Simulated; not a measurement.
# Infrared lines of GaN

GaN, cubic, space group Fm3̄m (No. 225), with a = 4.181 Å. Zone-centre modes computed with LDA by linear response (a plane-wave cutoff of 420 eV and 12 × 12 × 12 k-points), at the computed lattice constants. Each line is drawn with a width of 8 cm⁻¹, chosen for the plot; the lines are those of transverse modes, and the longitudinal ones of polar modes lie higher.

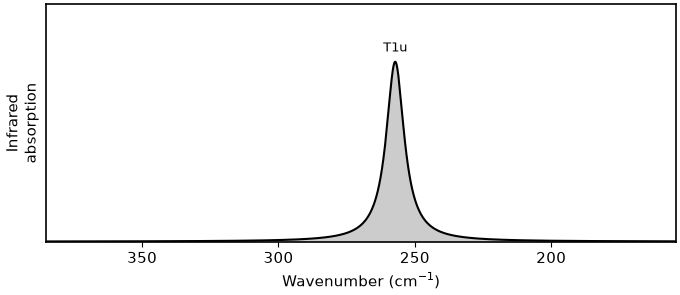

With two atoms in the primitive cell there are 3 optical modes. The two transverse ones lie at 257.2 cm⁻¹; the longitudinal one is lifted by its electric field. The vibrations raise the dielectric constant from 7.92 (electrons alone) to 51.8. By the Lyddane–Sachs–Teller relation the longitudinal partner of the single infrared mode then lies at 658 cm⁻¹. Away from the zone centre this structure has imaginary frequencies with LDA, so it isn't stable at this level.

This is not the usual form of GaN, which has the space group P6₃mc.

Measured cost: 20 s on 4 threads of Arm Neoverse V1, shared host (DFPT phonons, LDA, GaN, 2 atoms, k-mesh 12×12×12, cutoff 420 eV).
